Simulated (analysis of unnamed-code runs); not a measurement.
# A hopping polaron: hole on Mn in MnGeO₃

In MnGeO₃ (R3̄) one electron was removed, and the hole traps itself on a Mn atom with the lattice distorted round it. The picture follows the energy (PBEsol+U, 80 atoms) while all atoms move in a straight line from the structure with the hole on one atom to that with it on another, 5.0 Å away, keeping the lowest state found at each point.

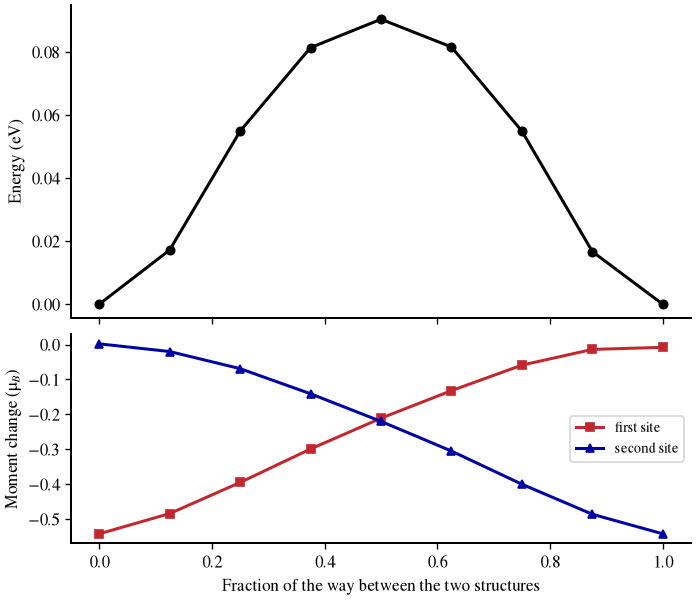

The energy rises to 0.09 eV halfway, and both ends are alike. At the start the hole sits on the first Mn atom, whose moment differs from that in the host by −0.54 μB; at the end it sits on the second. At the top both atoms share it (−0.21 and −0.22 μB). The straight line between the structures isn't the lowest path, and only a few of its points were run, so this is a rough figure for the barrier. Both the trapping and the barrier depend on the U that was chosen. Whether MnGeO₃ takes this structure at room conditions isn't tested here.

Values given without a source come from calculations.

Wall times in the study that this comes from, which may hold more runs than are used here (PBEsol+U, spin-polarised, MnGeO3, cutoff 420 eV), all on 1 × NVIDIA GB200 (shared by up to 2 runs) with 32 threads of Arm Neoverse V2, shared host:

| run | atoms | charge | k-mesh | runs | wall time |
| --- | --- | --- | --- | --- | --- |
| cell relaxation | 10 | 0 | 7×7×7 | 1 | 9.6 s |
| relaxation of atoms | 80 | 0 | 1×1×1 | 1 | 4.6 s |
| relaxation of atoms | 80 | +1 | 1×1×1 | 2 | 8.8 to 9.3 s each |
| SCF, from a saved state | 80 | +1 | 1×1×1 | 10 | 2.3 to 4.1 s each |
| SCF | 80 | +1 | 1×1×1 | 1 | 4.2 s |

Each time is that of one step. Some steps read the files of earlier runs, which need not all be listed here.
